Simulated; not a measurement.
# CH3FO3: a spread of methods and bases

Aim: run CH3FO3 under a spread of inputs, and see what each costs and gives.

Method: the settings change from run to run; program: unnamed code, Gaussian basis.

## Step 1: The geometry

An earlier PBE0-D4 in a triple-zeta def2 set relaxation fixed the geometry.

8 atoms, charge 0, spin multiplicity 1.

Atoms are counted from 1 here; the program's logs count them from 0.

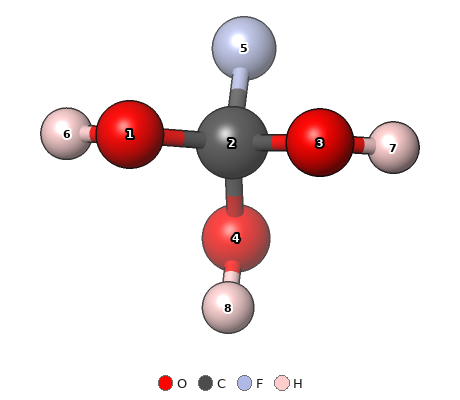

The geometry (oxygen red, carbon dark grey, fluorine light blue, hydrogen pink); atoms are numbered from 1 in the order of the file.

Geometry (Å):

```xyz
8

O    -0.7398    0.9248    0.6707
C     0.0886    0.1739   -0.1058
O     1.2443    0.0422    0.6012
O    -0.4627   -1.0349   -0.4923
F     0.3280    0.8056   -1.2934
H    -1.5630    1.0357    0.1839
H     1.8484   -0.4809    0.0641
H    -0.6515   -1.5237    0.3158
```

## Step 2: B97/aug-cc-pVTZ

Set apart from the defaults: the search for lower states set to full.

File in.yaml:

```yaml
crystal:
  periodic: [false, false, false]
  atoms:
    - {symbol: O, position_ang: [-0.739824, 0.924757, 0.670691]}
    - {symbol: C, position_ang: [0.088584, 0.173936, -0.105786]}
    - {symbol: O, position_ang: [1.244300, 0.042164, 0.601237]}
    - {symbol: O, position_ang: [-0.462708, -1.034911, -0.492324]}
    - {symbol: F, position_ang: [0.328027, 0.805624, -1.293413]}
    - {symbol: H, position_ang: [-1.563038, 1.035745, 0.183871]}
    - {symbol: H, position_ang: [1.848393, -0.480852, 0.064096]}
    - {symbol: H, position_ang: [-0.651534, -1.523665, 0.315828]}
basis:
  gaussian: {orbitals: aug-cc-pVTZ}
hamiltonian: {xc: {name: B97}}
scf: {lower_state_search: full}
output: {forces: true}
```

Command:

```
dft run in.yaml --threads 2 --pin off --events-out ev --progress --plain --max-ram 4352MiB
```

What it wrote (excerpt; [...] marks lines left out):

```text
Functional definition: B97
  name "B97"
  cite "Becke, J. Chem. Phys. 107, 8554 (1997) doi:10.1063/1.475007"
[...]
      + integral(e_c_pw_opposite_spin*poly(b97_u_opposite, cos0, cos1, cos2))
1252 factors; their error is unknown
[...]
mean field -9944.97399412 eV, -365.4710533385 hartree, gradient 4.2e-5 eV, S^2 0.000000; 0 other end points of the search recorded, 0 dependent functions left out
[...]
reference -9944.97402485 eV, -365.4710544678 hartree; 21, 21 occupied and 278, 278 virtual orbitals, 1252 factors
Total energy: -9944.97402485 eV, -365.4710544678 hartree
Atom 0 at    -0.739824     0.924757     0.670691 Å, force    -0.269565     0.254783     0.240415 eV/Å
Atom 1 at     0.088584     0.173936    -0.105786 Å, force    -0.007214    -0.016655     0.005736 eV/Å
Atom 2 at     1.244300     0.042164     0.601237 Å, force     0.383138    -0.035467     0.217507 eV/Å
Atom 3 at    -0.462708    -1.034911    -0.492324 Å, force    -0.173655    -0.382086    -0.107654 eV/Å
Atom 4 at     0.328027     0.805624    -1.293413 Å, force     0.083344     0.218303    -0.392539 eV/Å
Atom 5 at    -1.563038     1.035745     0.183871 Å, force    -0.043088     0.029097     0.021011 eV/Å
Atom 6 at     1.848393    -0.480852     0.064096 Å, force     0.051510    -0.013097     0.017717 eV/Å
Atom 7 at    -0.651534    -1.523665     0.315828 Å, force    -0.024470    -0.054876    -0.002193 eV/Å
Dipole moment:    -0.149622    -0.341957     0.068261 e Å
```

Run time: 8 s. Hardware: 2 threads of Intel Xeon 6975P-C, shared host; peak memory 0.98 GiB.

Largest force 0.457 eV/Å, dipole 1.82 D.

## Step 3: LC-wPBE/aug-cc-pVDZ

Changes to in.yaml since step 2:

```diff
@@ -12,5 +12,4 @@
 basis:
-  gaussian: {orbitals: aug-cc-pVTZ}
-hamiltonian: {xc: {name: B97}}
-scf: {lower_state_search: full}
+  gaussian: {orbitals: aug-cc-pVDZ}
+hamiltonian: {xc: {name: LC-wPBE}}
 output: {forces: true}
```

Launched as before.

What it wrote (excerpt; [...] marks lines left out):

```text
Functional definition: LC-wPBE
  name "LC-wPBE"
  cite "Vydrov & Scuseria, J. Chem. Phys. 125, 234109 (2006) doi:10.1063/1.2409292"
  cite "Heyd & Scuseria, J. Chem. Phys. 120, 7274 (2004) doi:10.1063/1.1668634"
  cite "Ernzerhof & Perdew, J. Chem. Phys. 109, 3313 (1998) doi:10.1063/1.476928"
  cite "Perdew, Burke & Ernzerhof, Phys. Rev. Lett. 77, 3865 (1996) doi:10.1103/PhysRevLett.77.3865"
  parent pbe
[...]
1119 factors; their error is unknown
560 factors; integrals over basis functions are off by at most 9.2e-6 eV
[...]
mean field -9940.34697589 eV, -365.3010135549 hartree, gradient 3.2e-5 eV, S^2 0.000000; 0 other end points of the search recorded, 0 dependent functions left out
[...]
reference -9940.34697590 eV, -365.3010135552 hartree; 21, 21 occupied and 121, 121 virtual orbitals, 1119 factors
Total energy: -9940.34697590 eV, -365.3010135552 hartree
Atom 0 at    -0.739824     0.924757     0.670691 Å, force    -0.086890     0.087162     0.111579 eV/Å
Atom 1 at     0.088584     0.173936    -0.105786 Å, force    -0.047172    -0.122019     0.203899 eV/Å
Atom 2 at     1.244300     0.042164     0.601237 Å, force     0.129238    -0.008910     0.103953 eV/Å
Atom 3 at    -0.462708    -1.034911    -0.492324 Å, force    -0.033468    -0.070190    -0.065421 eV/Å
Atom 4 at     0.328027     0.805624    -1.293413 Å, force     0.084870     0.218881    -0.357170 eV/Å
Atom 5 at    -1.563038     1.035745     0.183871 Å, force    -0.106329     0.026921    -0.031966 eV/Å
Atom 6 at     1.848393    -0.480852     0.064096 Å, force     0.089059    -0.060049    -0.038811 eV/Å
Atom 7 at    -0.651534    -1.523665     0.315828 Å, force    -0.029306    -0.071797     0.073938 eV/Å
Dipole moment:    -0.154487    -0.352772     0.066612 e Å
```

Wall time 1.6 s (2 threads of Intel Xeon 6975P-C, shared host).

Largest force 0.427 eV/Å, dipole 1.88 D.

## Step 4: wB97M-V/6-31G*

This run has atoms shaken by 0.08 Å, density fitting with cc-pVTZ-jkfit, the search for lower states set to light.

File in.yaml:

```yaml
crystal:
  periodic: [false, false, false]
  atoms:
    - {symbol: O, position_ang: [-0.656917, 1.010912, 0.818056]}
    - {symbol: C, position_ang: [0.151024, 0.086815, -0.040844]}
    - {symbol: O, position_ang: [1.137316, -0.013087, 0.667198]}
    - {symbol: O, position_ang: [-0.599972, -1.006694, -0.428389]}
    - {symbol: F, position_ang: [0.207185, 0.788301, -1.293436]}
    - {symbol: H, position_ang: [-1.523100, 1.018323, 0.175575]}
    - {symbol: H, position_ang: [1.924200, -0.440926, 0.180774]}
    - {symbol: H, position_ang: [-0.779306, -1.534718, 0.241819]}
basis:
  gaussian: {orbitals: "6-31G*", fitting: {mean_field: cc-pVTZ-jkfit}}
hamiltonian: {xc: {name: wB97M-V}}
scf: {lower_state_search: light}
output: {forces: true}
```

The command is unchanged.

What it wrote (excerpt; [...] marks lines left out):

```text
Functional definition: wB97M-V
  name "wB97M-V"
  cite "Mardirossian & Head-Gordon, J. Chem. Phys. 144, 214110 (2016) doi:10.1063/1.4952647"
  cite "Becke, J. Chem. Phys. 107, 8554 (1997) doi:10.1063/1.475007"
  cite "Vydrov & Van Voorhis, J. Chem. Phys. 133, 244103 (2010) doi:10.1063/1.3521275"
  # Of w^i u^j: cxij and so on, Table III.
[...]
  gx(w, u) = 1 - cx + cx01*u + cx10*w
  gss(w, u) = css00 + css04*u^4 + css10*w + css20*w^2 + css43*w^4*u^3
  gos(w, u) = cos00 + cos10*w + (cos20 + cos21*u)*w^2 + (cos60 + cos61*u)*w^6
[...]
      + integral(e_c_pw_mod_opposite_spin*gos(b97_w_opposite, b97_u_opposite)) + vv10(b, c)
485 factors; integrals over basis functions are off by at most 1.1e-1 eV
485 factors; integrals over basis functions are off by at most 3.1e-7 eV
[...]
mean field -9939.17134899 eV, -365.2578100631 hartree, gradient 1.4e-5 eV, S^2 0.000000; 0 other end points of the search recorded, 0 dependent functions left out
[...]
reference -9939.17136928 eV, -365.2578108087 hartree; 21, 21 occupied and 60, 60 virtual orbitals, 485 factors
Total energy: -9939.17136928 eV, -365.2578108087 hartree
Atom 0 at    -0.656917     1.010912     0.818056 Å, force    -2.756905    -1.844034    -4.180796 eV/Å
Atom 1 at     0.151024     0.086815    -0.040844 Å, force    -9.567497     4.502405    -2.991196 eV/Å
Atom 2 at     1.137316    -0.013087     0.667198 Å, force     9.322233    -2.408653     2.151262 eV/Å
Atom 3 at    -0.599972    -1.006694    -0.428389 Å, force     1.938051     3.643200    -5.437731 eV/Å
Atom 4 at     0.207185     0.788301    -1.293436 Å, force     1.204575    -1.007706     1.406333 eV/Å
Atom 5 at    -1.523100     1.018323     0.175575 Å, force     2.626253     0.422523     2.541411 eV/Å
Atom 6 at     1.924200    -0.440926     0.180774 Å, force    -1.533065     0.669889     0.925489 eV/Å
Atom 7 at    -0.779306    -1.534718     0.241819 Å, force    -1.233645    -3.977625     5.585229 eV/Å
Dipole moment:     0.205080    -0.559447     0.049116 e Å
```

Run time: 2 s. Hardware: 2 threads of Intel Xeon 6975P-C, shared host.

Largest force 10.989 eV/Å, dipole 2.87 D.

## Step 5: r2SCAN0/ANO-RCC-VTZP

Options: unrestricted orbitals, atoms shaken by 0.03 Å, D3(BJ) dispersion, relativity set to scalar, the search for lower states set to light.

File in.yaml:

```yaml
crystal:
  periodic: [false, false, false]
  atoms:
    - {symbol: O, position_ang: [-0.750590, 0.948767, 0.642348]}
    - {symbol: C, position_ang: [0.078314, 0.131099, -0.067250]}
    - {symbol: O, position_ang: [1.262474, 0.033976, 0.631049]}
    - {symbol: O, position_ang: [-0.459779, -1.027996, -0.500198]}
    - {symbol: F, position_ang: [0.340895, 0.839044, -1.262875]}
    - {symbol: H, position_ang: [-1.569183, 0.957195, 0.163815]}
    - {symbol: H, position_ang: [1.855908, -0.501230, 0.051988]}
    - {symbol: H, position_ang: [-0.664625, -1.553064, 0.337548]}
basis:
  gaussian: {orbitals: ANO-RCC-VTZP}
magnetization: {spin_polarized: true, initial_magnetization: 0}
hamiltonian: {xc: {name: r2SCAN0}, dispersion: d3bj, pseudopotentials: {relativity: scalar}}
scf: {lower_state_search: light}
```

The command is unchanged.

What it wrote (excerpt; [...] marks lines left out):

```text
Warning: the engine holds no damping parameters fitted to this dispersion correction and functional, so the run takes those fitted to r2scan0 beside the three-body term, which d3bj leaves out (hamiltonian.dispersion, under Limitations)
Functional definition: r2SCAN0
  name "r2SCAN0"
  cite "Bursch, Neugebauer, Ehlert & Grimme, J. Chem. Phys. 156, 134105 (2022) doi:10.1063/5.0086040"
  cite "Furness, Kaplan, Ning, Perdew & Sun, J. Phys. Chem. Lett. 11, 8208 (2020) doi:10.1021/acs.jpclett.0c02405"
  cite "Furness, Kaplan, Ning, Perdew & Sun, J. Phys. Chem. Lett. 11, 9248 (2020) doi:10.1021/acs.jpclett.0c03077"
  parent r2scan
[...]
1257 factors; their error is unknown
[...]
mean field -9949.95006511 eV, -365.6539205743 hartree, gradient 5.6e-5 eV, S^2 0.000000; 0 other end points of the search recorded, 0 dependent functions left out
reference -9949.95008453 eV, -365.6539212881 hartree; 21, 21 occupied and 171, 171 virtual orbitals, 1257 factors
Total energy: -9949.98091703 eV, -365.6550543616 hartree
Relativity: scalar
```

It took 7.5 s on 2 threads of Intel Xeon 6975P-C, shared host; peak memory 0.67 GiB.

⟨S²⟩ 0.000.

## Step 6: SVWN5/def2-TZVPP

File in.yaml:

```yaml
crystal:
  periodic: [false, false, false]
  atoms:
    - {symbol: O, position_ang: [-0.739824, 0.924757, 0.670691]}
    - {symbol: C, position_ang: [0.088584, 0.173936, -0.105786]}
    - {symbol: O, position_ang: [1.244300, 0.042164, 0.601237]}
    - {symbol: O, position_ang: [-0.462708, -1.034911, -0.492324]}
    - {symbol: F, position_ang: [0.328027, 0.805624, -1.293413]}
    - {symbol: H, position_ang: [-1.563038, 1.035745, 0.183871]}
    - {symbol: H, position_ang: [1.848393, -0.480852, 0.064096]}
    - {symbol: H, position_ang: [-0.651534, -1.523665, 0.315828]}
basis:
  gaussian: {orbitals: def2-TZVPP}
hamiltonian: {xc: {name: SVWN5}}
output: {forces: true}
```

Launched as before.

What it wrote (excerpt; [...] marks lines left out):

```text
Functional definition: SVWN5
  name "SVWN5"
  cite "Dirac, Proc. Camb. Phil. Soc. 26, 376 (1930) doi:10.1017/S0305004100016108"
  cite "Slater, Phys. Rev. 81, 385 (1951) doi:10.1103/PhysRev.81.385"
  cite "Vosko, Wilk & Nusair, Can. J. Phys. 58, 1200 (1980) doi:10.1139/p80-159"
[...]
966 factors; their error is unknown
[...]
mean field -9878.90873615 eV, -363.0431998887 hartree, gradient 7.7e-6 eV, S^2 0.000000; 0 other end points of the search recorded, 0 dependent functions left out
[...]
reference -9878.90876198 eV, -363.0432008379 hartree; 21, 21 occupied and 176, 176 virtual orbitals, 966 factors
Total energy: -9878.90876198 eV, -363.0432008379 hartree
Atom 0 at    -0.739824     0.924757     0.670691 Å, force     0.588671    -0.130421     0.232244 eV/Å
Atom 1 at     0.088584     0.173936    -0.105786 Å, force    -0.006409    -0.029329     0.190742 eV/Å
Atom 2 at     1.244300     0.042164     0.601237 Å, force    -0.476558     0.342932     0.269692 eV/Å
Atom 3 at    -0.462708    -1.034911    -0.492324 Å, force     0.147891     0.371938    -0.497062 eV/Å
Atom 4 at     0.328027     0.805624    -1.293413 Å, force    -0.003394    -0.001835    -0.074263 eV/Å
Atom 5 at    -1.563038     1.035745     0.183871 Å, force    -0.493574     0.059753    -0.285646 eV/Å
Atom 6 at     1.848393    -0.480852     0.064096 Å, force     0.357464    -0.318332    -0.315629 eV/Å
Atom 7 at    -0.651534    -1.523665     0.315828 Å, force    -0.114091    -0.294708     0.479921 eV/Å
Dipole moment:    -0.153233    -0.349852     0.065263 e Å
```

Wall time 0.95 s (2 threads of Intel Xeon 6975P-C, shared host).

Largest force 0.646 eV/Å, dipole 1.86 D.

(Continued in part 2 of 2.)
